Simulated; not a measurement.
ZnF2: single-point calculation

ZnF2 (P4₂/mnm, 6 atoms in the cell), computed with DFT, r2SCAN, plane waves, PAW, no spin polarisation.

The structure derives from a Materials Project entry. Figures and captions count atoms from 1; the log counts them from 0 in places.

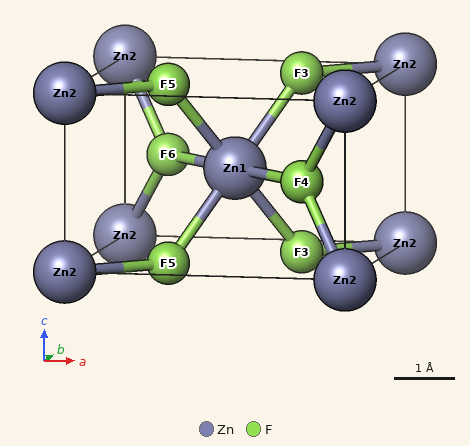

**Figure 1.** The structure as given in the input (ball-and-stick view of the cell of the calculation, seen slightly off an axis; atoms are numbered from 1 in the order of the input). Near neighbours in the crystal (not all of them lie inside the picture): Zn has 6 F at 2.03 to 2.08 Å; F has 3 Zn at 2.03 to 2.08 Å.

Input:
```yaml
crystal:
  lattice:
    - [4.8435815867, 0.0, 0.0]
    - [0.0, 4.8435815867, 0.0]
    - [0.0, 0.0, 3.0471759931]
  atoms:
    - { symbol: Zn, position: [0.5, 0.5, 0.5] }
    - { symbol: Zn, position: [0.0, 0.0, 0.0] }
    - { symbol: F, position: [0.6959504442, 0.6959504442, 0.0] }
    - { symbol: F, position: [0.8040495558, 0.1959504442, 0.5] }
    - { symbol: F, position: [0.3040495558, 0.3040495558, 0.0] }
    - { symbol: F, position: [0.1959504442, 0.8040495558, 0.5] }
  symmetry: { detect: false }
basis:
  ecutwfc: 500
kpoints:
  mp_grid: { grid: [6, 6, 8] }
hamiltonian:
  xc: r2scan
scf:
  occupations: { method: gaussian, width: 0.02 }
output:
  forces: true
  eigenvalues: true
  stress: true
```

Run as:
```bash
dft run input.yaml --threads 1 --pin off --max-ram 2560MiB --backend cpu --events-out ev --progress --plain --runs-dir out
```

The program's output:
```
Engine: dft, aarch64-unknown-linux-gnu
Pseudopotentials: kind: paw
Pseudopotential: Zn, paw, valence charge 12, recommended cutoff 500 eV (meta_gga), Zn.paw
Pseudopotential: F, paw, valence charge 7, recommended cutoff 500 eV (meta_gga), F.paw
Functional definition: r2SCAN
  parameter k0 = 0.174
  parameter k1 = 0.065
  parameter a1 = 4.9479
  exchange = r2scan_x(k0 = k0, k1 = k1, a1 = a1)
  correlation = r2scan_c
Crystal: 6 atoms, lattice volume = 71.488 Å³
Basis set: ecut = 500 eV, 1835 PW (Γ), exchange–correlation on 144×144×96 points (64 copies of the dense FFT grid, shifted against one another)
Bands: 32, of which v1, the nominal top of the filled ones, is band 26 counted from 1 (25 counted from 0)
Symmetry: 1 space group operations
k-points: 148 of 288 (time reversal used)
Non-local potential: Zn, projectors of the file, l = 0: 2, l = 1: 2, l = 2: 3, l = 3: 1
Non-local potential: F, projectors of the file, l = 0: 2, l = 1: 2, l = 2: 1
PAW form: soft (Blöchl's): semilocal exchange-correlation on the pseudo side does not see the compensation charge
PAW frozen core: Zn, regenerated for the run's functional (the file was generated under x = pbe(κ = 0.804, μ = 0.2195149727645171), c = pbe(β = 0.06672455060314922))
PAW frozen core: F, regenerated for the run's functional (the file was generated under x = pbe(κ = 0.804, μ = 0.2195149727645171), c = pbe(β = 0.06672455060314922))
PAW one-centre angular grid: Zn, 590 points (default); XC on 261 of its mesh's 2673 points in the sphere
PAW one-centre angular grid: F, 302 points (default); XC on 160 Gauss nodes
Initial density: superposition of atomic densities (neutral atoms: chi_scale 0, normalization atom), corrected by the library's trained network
Initial wavefunctions: pseudopotential atomic-orbital guess
Functional: x = r2scan, c = r2scan; τ floored in thin density (d = 2e-4 eV/Å³)
SCF iter   1: F=—  HF=-9894.229161 eV  |F-HF|=—  |Δ(HF+E_count)|=         —  Δρ=1.65e-2  dr2=9.95e-2  dr2_τ=1.09e-1  ethr=1.77e-3  ⟨swp⟩=6.2  Hψ=21065  notcnv=0
preconditioner: auto → Resta (q_TF=auto, 2.587 Å⁻¹)  ε∞=4.4  [insulator: Δε(μ)=4.536 eV  Ē_g=17.276 eV  σ=0.020 eV  W_gap=1.00  n_scr=18 (ndim 8)  ℏωp=31.7 eV  f_vac=0.135  D(μ)=0.00/eV (n_scr^D=0)  ε∞_Penn≈4.4]
SCF iter   2: F=—  HF=-9894.258938 eV  |F-HF|=—  |Δ(HF+E_count)|=   2.98e-2  Δρ=4.72e-3  dr2=8.54e-3  dr2_τ=1.35e-3  ethr=1.91e-4  ⟨swp⟩=2.5  Hψ=9899  notcnv=0  defer=262
SCF iter   3: F=—  HF=-9894.257876 eV  |F-HF|=—  |Δ(HF+E_count)|=   1.06e-3  Δρ=3.65e-3  dr2=3.99e-3  dr2_τ=2.62e-4  ethr=1.64e-5  ⟨swp⟩=2.0  Hψ=8033  notcnv=0  defer=114
automatic band count: iteration 3 solves 31 bands in place of 32: the levels show a gap, and the empty bands left out lie too high to hold charge; the band table lists the bands solved (type scf.n_extra_bands for more)
SCF iter   4: F=—  HF=-9894.257153 eV  |F-HF|=—  |Δ(HF+E_count)|=   7.23e-4  Δρ=5.28e-4  dr2=1.87e-4  dr2_τ=3.15e-5  ethr=7.67e-6  ⟨swp⟩=2.6  Hψ=7459  notcnv=0  defer=114
SCF iter   5: F=—  HF=-9894.257130 eV  |F-HF|=—  |Δ(HF+E_count)|=   2.29e-5  Δρ=1.89e-4  dr2=9.57e-6  dr2_τ=2.27e-6  ethr=3.59e-7  ⟨swp⟩=2.0  Hψ=8011  notcnv=0  defer=114
SCF iter   6: F=—  HF=-9894.257143 eV  |F-HF|=—  |Δ(HF+E_count)|=   1.28e-5  Δρ=3.97e-5  dr2=1.34e-6  dr2_τ=4.52e-8  ethr=1.84e-8  ⟨swp⟩=2.0  Hψ=7734  notcnv=0  defer=114
SCF iter   7: F=-9894.257142 eV  HF=-9894.257142 eV  |F-HF|=9.76e-9  |Δ(HF+E_count)|=   2.19e-7  Δρ=1.05e-5  dr2=4.56e-8  dr2_τ=5.17e-9  ethr=1.92e-10  ⟨swp⟩=6.8  Hψ=22513  notcnv=0
SCF 1 converged in 7 iterations: F = -9894.257142 eV  dr2 = 4.56e-8
  greatest PAW one-centre occupation: 0.994 electrons in one spin orbital (limit 2), on the Zn atom at site 1 (counted from 0), in its partial waves of l = 2
```

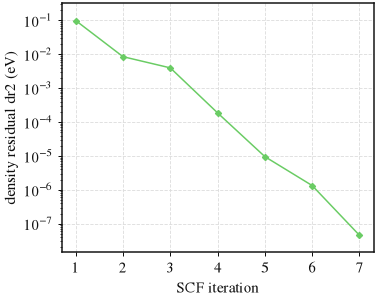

**Figure 2.** Convergence of the self-consistent field: density residual dr2 against the SCF iteration. The residual falls at every step.

```
SCF converged after 7 iterations
Free energy (F): -9894.257142 eV
Harris-Foulkes:  -9894.257142 eV  (|F-HF|=9.76e-9)
Internal energy: -9894.257142 eV  (E = F + TS)
E sigma→0 (E₀):  -9894.257142 eV
Fermi energy:    4.850430 eV
--- Per-component energies (eV) ---
  E_band       = -159.209102
  E_kinetic    = 1091.221328
  E_local      = -5890.032534  (includes V_loc(G=0)·N_el)
  E_nonlocal   = 1549.297822
  E_hartree    = 2373.804809
  E_xc         = -559.661448
  E_vxc        = -564.184041  (∫ρ·V_xc dr)
  E_paw        = -4532.195243  (= ΣΔE_a)
  E_vpaw       = -1132.154621  (= ΣTr[D̂ρ^β])
  E_aug_tail   = 0.004377  (compensation charges beyond the density's cutoff)
  E_vtau       = 39.019683  (kinetic-family band-sum trace: ∫τ·v_τ [+ j·A + Jᵃ·Aᵃ] dr)
  E_ewald      = -3926.205450
  E_core_change = -0.490804  (= ΣΔE_core)
  E_smearing   = -0.000000  (= −TS)
  E_closure    = 0.000000  (closes the sum)
  Σ components = -9894.257142   (vs F -9894.257142, Δ=0.00e0)
--- Forces (eV/Å), atoms counted from 1 ---
  atom   1  Zn    -0.00000011    -0.00000039     0.00000006
  atom   2  Zn    -0.00000033     0.00000048    -0.00000003
  atom   3  F     -0.00001960    -0.00001967     0.00000002
  atom   4  F      0.00002034    -0.00002025     0.00000008
  atom   5  F      0.00001956     0.00001967    -0.00000006
  atom   6  F     -0.00002027     0.00002027    -0.00000011
  max |Σ_I F_I| component: 4.13e-7 eV/Å
--- Stress (GPa, compression-positive) ---
       -3.966635      -0.000000       0.000000
       -0.000000      -3.966635       0.000000
        0.000000       0.000000       0.010759
  P = ⅓ Tr σ = -2.6408 GPa (-26.408 kbar)
--- Band table (eV; the first three rows and the last of 148) ---
  k-point 0: bands = ["-20.0902", "-19.4382", "-19.4382", "-19.3943", "-3.2463", "-2.4692", "-1.7222", "-1.7221", "-1.6268", "-0.5892", "-0.5892", "-0.2684", "-0.2236", "-0.1664", "-0.1534", "-0.1534", "-0.1175", "0.2239", "0.7981", "1.1261", "1.2124", "1.2124", "1.6149", "2.5127", "2.5127", "2.6408", "7.0210", "12.9237", "13.3362", "13.3362", "16.6598"]
  k-point 1: bands = ["-20.0399", "-19.4284", "-19.4284", "-19.3938", "-3.1085", "-2.4070", "-1.7801", "-1.7801", "-1.5305", "-0.7044", "-0.4592", "-0.4592", "-0.3941", "-0.2316", "-0.2316", "-0.2113", "-0.1200", "0.5592", "0.6067", "1.1077", "1.2374", "1.2374", "1.5402", "2.3225", "2.3225", "2.5228", "7.5692", "13.0238", "13.7811", "13.7811", "16.7066"]
  k-point 2: bands = ["-19.9051", "-19.4046", "-19.4046", "-19.4044", "-2.7368", "-2.2564", "-1.8171", "-1.8171", "-1.3863", "-1.2611", "-0.8856", "-0.5249", "-0.5248", "-0.1980", "-0.1866", "-0.1866", "-0.1203", "0.3001", "0.9436", "1.0588", "1.2596", "1.2596", "1.3435", "1.9972", "1.9973", "2.1853", "8.8738", "13.1691", "14.8913", "14.8913", "16.4454"]
  k-point 147: bands = ["-19.5364", "-19.5364", "-19.3957", "-19.3957", "-2.4568", "-2.4568", "-1.7721", "-1.7721", "-1.6476", "-1.6476", "-1.3899", "-1.3899", "-0.3545", "-0.3545", "0.0291", "0.0291", "0.1097", "0.1097", "1.2100", "1.2100", "1.3278", "1.3278", "1.7460", "1.7460", "1.8299", "1.8299", "11.7460", "11.7460", "15.0108", "15.0108", "15.8140"]
```

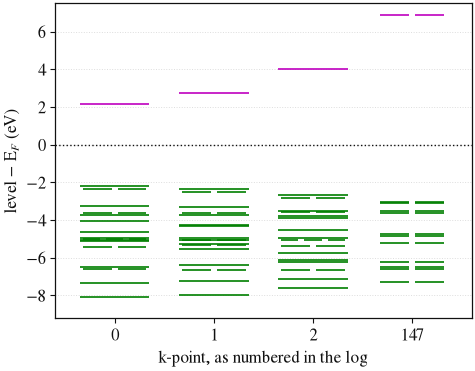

**Figure 3.** Kohn–Sham levels near the Fermi level (dotted) at the few k-points that the log prints; levels within 0.02 eV of each other stand side by side. Among these points the highest filled and lowest empty levels are 4.38 eV apart; the gap on the full mesh, 4.34 eV, has an edge at a point that isn't printed.

Summary:

```tsv
quantity	value
outcome	converged
space group (tolerance 0.01 Å)	P4₂/mnm (136)
electrons treated	52
free energy	−9894.2571 eV
Fermi energy	4.850 eV
gap on the k-point mesh	4.34 eV
pressure	−2.64 GPa
largest force (length of the vector)	under 0.001 eV/Å
hardware	1 thread of Arm Neoverse N1, 16 GiB of memory available, shared host
wall time	2.2 min
peak memory	0.62 GiB
```

Remarks:

Settings chosen away from the usual ones: crystal.symmetry set to {"detect": false}.
